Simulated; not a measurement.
# The vacancy V_C (site 1) in SiC (P6_3mc) at charge 0, part 2 of 2

Wanted: the geometry of V_C (site 1) at charge 0 in SiC (P6_3mc), and the states that it brings. We take a cell of 108 host atoms with 1 C taken out.

Plane-wave PAW DFT, r2SCAN; relaxation and single points of a defect supercell.

So far: The structure; Geometry, r2SCAN.

## (3) Single point

Level of this step: plane-wave PAW DFT, r2SCAN; single point of a neutral defect supercell on the structure relaxed with r2SCAN; PAW set soft_1.

The relaxed structure is kept and the sampling changed to a 2×2×2 shifted mesh. This run also reports how far each state near the gap is spread.

The sampling is now a 2×2×2 shifted mesh.

Contents of q0.point/input.yaml:

```yaml
crystal:
  checkpoint: "../q0.relax.run"
  host: checkpoint
basis:
  ecutwfc: 500
  xc_grid: 2
hamiltonian:
  xc: r2scan
  pseudopotentials: { kind: paw, paw: { folder: soft_1 } }
kpoints:
  mp_grid: { grid: [2, 2, 2], shift: [0.5, 0.5, 0.5] }
scf:
  occupations: { method: fermi_dirac, width: 0.01 }
  max_iter: 80
output:
  forces: true
  eigenvalues: true
  charged_corrections:
    epsilon: [7.09, 7.09, 7.35]
    static_epsilon: [10.43, 10.43, 10.95]
    defect_position: [0.555556, 0.444444, 0.541528]
  eigenstates: { localisation: true }
  populations: true
  band_densities: [{ bands: [v1, v1] }, { bands: [c1, c1] }]
  write_density: true
  write_potential: true
  volumetric_format: npy
  elf: true
checkpoint:
  read: "../q0.relax.run"
  write: "../q0.point.run"
  compress: false
  write_wavefunctions: false
  write_every: 100000
```

Started as:

```
$ dft run input.yaml --threads 4 --pin off --max-ram 15073MiB --backend cpu --events-out ev --progress --plain --runs-dir out
```

Numbers of over 12 decimals in the logs are rounded to 6 here.

The log of the run:

```text
[...]
crystal.checkpoint: the structure is that of <dir>, a `relax` run, at its step 8: its result, under r2scan at a charge of 0 e; 107 atoms read, 0 with a starting moment; crystal.structure_sha256 for this input is
[...]
Crystal: 107 atoms, lattice volume = 1066.620 Å³
Basis set: ecut = 500 eV, 27187 PW (Γ), exchange–correlation on 144×144×240 points (8 copies of the dense FFT grid, shifted against one another)
Bands: 321, of which v1, the nominal top of the filled ones, is band 214 counted from 1 (213 counted from 0)
Symmetry: 1 space group operations
[...]
k-points: 4 of 8 (time reversal used)
[...]
SCF iter   7: F=-47873.783879 eV  HF=-47873.783879 eV  |F-HF|=4.66e-10  |Δ(HF+E_count)|=   9.23e-9  Δρ=7.67e-7  dr2=6.66e-9  dr2_τ=6.21e-10  ethr=2.34e-11  ⟨swp⟩=14.8  Hψ=9508  notcnv=0
SCF 1 converged in 7 iterations: F = -47873.783879 eV  dr2 = 6.66e-9
[...]
SCF converged after 7 iterations
Free energy (F): -47873.783879 eV
[...]
Internal energy: -47873.783879 eV  (E = F + TS)
E sigma→0 (E₀):  -47873.783879 eV
Fermi energy:    11.716558 eV
[...]
--- Forces (eV/Å), atoms counted from 1 ---
  atom   1  Si     0.05243530    -0.01926534     0.05249865
  atom   2  Si    -0.01498435     0.03637816     0.00422370
  [... 20 atoms left out ...]
  atom  23  C     -0.01026316    -0.02030226    -0.05333271
  [... 21 atoms left out ...]
  atom  45  C     -0.02223502    -0.01632710    -0.03010331
  [... 5 atoms left out ...]
  atom  51  Si    -0.18889556    -0.01114937     0.17925515
  [... 1 atom left out ...]
  atom  53  Si    -0.05467572     0.12693030    -0.09830168
  [... 3 atoms left out ...]
  atom  57  C     -0.09871282     0.03417665     0.07821684
  [... 12 atoms left out ...]
  atom  70  C     -0.03379992     0.03813475    -0.03086063
  [... 17 atoms left out ...]
  atom  88  Si     0.09897566     0.06766828    -0.20970033
  [... 5 atoms left out ...]
  atom  94  C      0.03319477     0.02258518     0.01152491
  [... 5 atoms left out ...]
  atom 100  Si    -0.12463741    -0.06298528    -0.07557716
  [... 2 atoms left out ...]
  atom 103  C      0.05575175     0.02206277    -0.02477899
  [... 4 atoms left out ...]
  max |Σ_I F_I| component: 4.10e-2 eV/Å
--- Band table (eV) ---
[...]
[... further k-points left out ...]
--- Löwdin populations: 107 sites ---
  site symbol       q [e]
     0     Si      2.9026
     1     Si      2.8990
  [... 20 atoms left out ...]
    22      C      4.9486
  [... 21 atoms left out ...]
    44      C      4.9506
  [... 5 atoms left out ...]
    50     Si      3.2478
  [... 1 atom left out ...]
    52     Si      3.2398
  [... 3 atoms left out ...]
    56      C      4.9858
  [... 12 atoms left out ...]
    69      C      4.9903
  [... 17 atoms left out ...]
    87     Si      3.2291
  [... 5 atoms left out ...]
    93      C      4.9483
  [... 5 atoms left out ...]
    99     Si      3.2413
  [... 2 atoms left out ...]
   102      C      4.9630
  [... 4 atoms left out ...]
  spilling = 0.010469 (of n_electrons = 428.000000)
--- Band densities, each state counted as filled ---
  window                                       electrons  max residual (eV)  cut levels
  bands: [v1, v1]                               2.000000             3.4e-9           0
  bands: [c1, c1]                               2.000000             5.0e-4           0
```

The job ended after 3.2 min (4 threads of Arm Neoverse V2, shared host; peak memory 7.6 GiB).

Reading the cycles: dr2 is the Hartree energy of the density residual (eV), the measure of convergence; HF is the Harris–Foulkes estimate of the energy, which meets the free energy F at convergence.

Under r2SCAN at a 2×2×2 shifted mesh the largest force component on this structure is 0.21 eV/Å, so it isn't at rest in these settings.

States next to the filling edge at the first k-point, on the run's own zero (eigenstates.tsv). The participation number counts the atoms that a state is spread over, of 107; bands count from 0.

```
spin  band  energy (eV)  occupation  participation  largest share on  share
both   208        9.219        2.00           71.2              C105   0.03
both   209        9.351        2.00           71.7                C8   0.03
both   210        9.400        2.00           70.6               C24   0.03
both   211        9.466        2.00           71.1               C78   0.03
both   212        9.585        2.00           77.1               C34   0.02
both   213       10.799        2.00           13.5              Si53   0.15
both   214       12.262        0.00           13.9              Si88   0.17
both   215       12.568        0.00           20.7              Si51   0.13
both   216       12.815        0.00           92.2              Si88   0.02
both   217       12.927        0.00           92.4              Si51   0.03
both   218       13.091        0.00           84.2              Si88   0.03
```

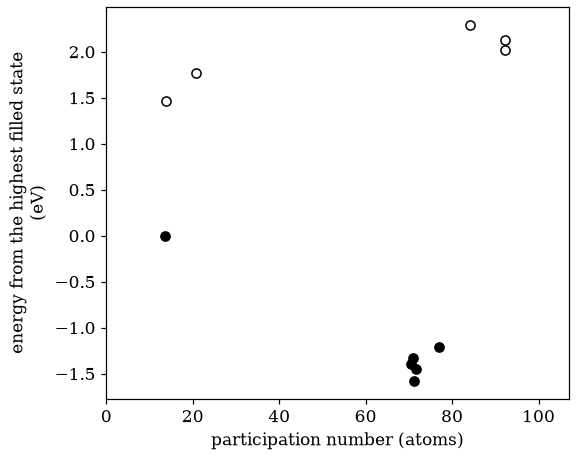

States next to the filling edge at the first k-point: energy against spread. Filled marks are occupied, open marks empty.

Under r2SCAN at the first k-point of a 2×2×2 shifted mesh, the highest filled state is spread over 13 of 107 atoms, and the lowest empty one, 1.46 eV above it, is spread over 14 of 107 atoms.

Löwdin populations of the atoms near the centre, and their excess over far atoms of the same element, which can also hold differences between inequivalent host sites (the log counts sites from 0):

```
 atom  distance from the centre (Å)  electrons  excess
Si100                          1.76      3.241   0.327
 Si51                          1.78      3.248   0.333
 Si88                          1.80      3.229   0.315
 Si53                          1.83      3.240   0.325
  C45                          2.88      4.951  -0.052
 C103                          2.89      4.963  -0.039
  C94                          2.93      4.948  -0.054
  C23                          2.94      4.949  -0.054
```

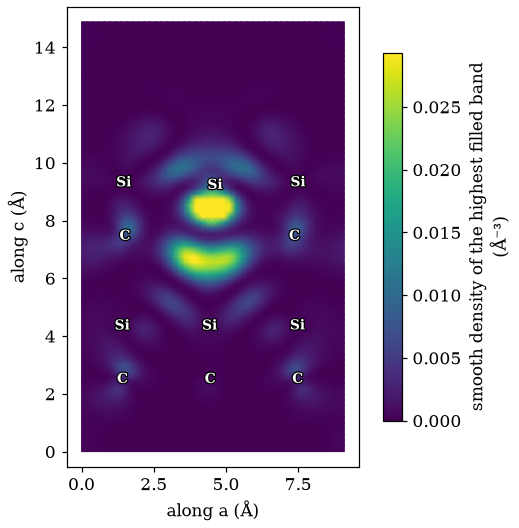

Smooth density of the highest filled band in the ac plane at fractional y = 0.444, through the centre, with atoms of Si and C within 0.45 Å of it.

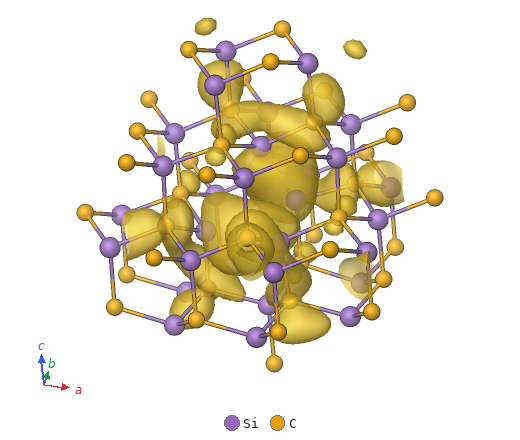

Surface of smooth density of the highest filled band = 0.009 Å⁻³, which holds about 70 % of the integral of its size. Atoms within 5.5 Å of the centre are drawn.

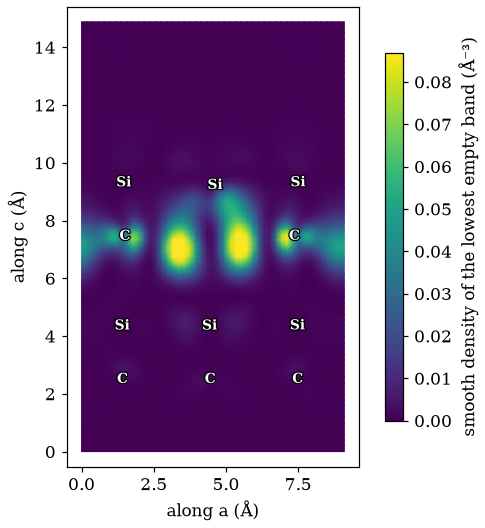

Smooth density of the lowest empty band in the ac plane at fractional y = 0.444, through the centre, with atoms of Si and C within 0.45 Å of it.

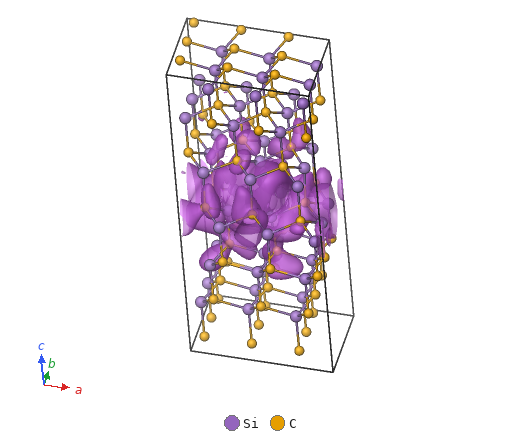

Surface of smooth density of the lowest empty band = 0.0043 Å⁻³, which holds about 70 % of the integral of its size. Bonds to atoms that aren't drawn are left out.

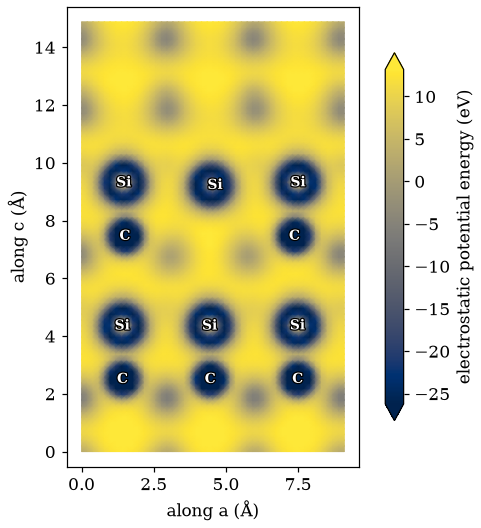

Electrostatic potential energy in the ac plane at fractional y = 0.444, through the centre, with atoms of Si and C within 0.45 Å of it. With pseudopotentials it is smooth inside the atoms' cores, unlike the true potential.

## (4) Summary of results

```
charge                                                                 : 0
total moment                                                           : none, the run has no spin polarisation
energy gained in the first finished relaxation of this state as set up : 4.77 eV, from the randomly displaced start
largest displacement from the ideal sites                              : 0.25 Å
atoms nearest to the centre                                            : Si 1.76, Si 1.78, Si 1.80, Si 1.83, C 2.88, C 2.89, C 2.93, C 2.94 Å
highest filled state at the first k-point                              : spread over 13 of 107 atoms
lowest empty state at the first k-point                                : 1.46 eV above it, spread over 14 of 107 atoms
```

**Reading.** At charge 0 the cell relaxes by 4.77 eV from its start (a figure that depends in part on that start) in its first finished relaxation; after the last one (r2SCAN) atoms stand up to 0.25 Å from the ideal sites; at the first k-point the highest filled state is spread over 13 of 107 atoms and the lowest empty one lies 1.46 eV above it. place-levels (r2SCAN) holds charge 0 at 0 μB, and puts (+1/0) at 1.39 eV and (0/−1) at 2.40 eV above the valence top, with a gap of 2.37 eV. The energy fell by 4.767 eV from the randomly displaced start; against the sites as typed, Si51 ends farthest off, by 0.25 Å, once the mean shift is taken out. Keep in mind: r2SCAN makes the gap too small and tends to spread out bound carriers; force components of up to 0.21 eV/Å remain in a run at the final settings.

[Logs are printed without paths, hosts, clocks, repeated set-up lines and the standing remarks that a program may print on its own settings, such as how far it seeks lower states.]

[Hosts, paths, dates, database ids (printed as entryN), source tags and the programs' standing remarks are cut or masked in the printed files.]

[A defect's name tells the site on which it was built; relaxed atoms can leave that site.]

[For some hosts the program warned that the k-mesh of the response run may be too coarse for force constants and the static dielectric constant; such warnings are not shown here.]
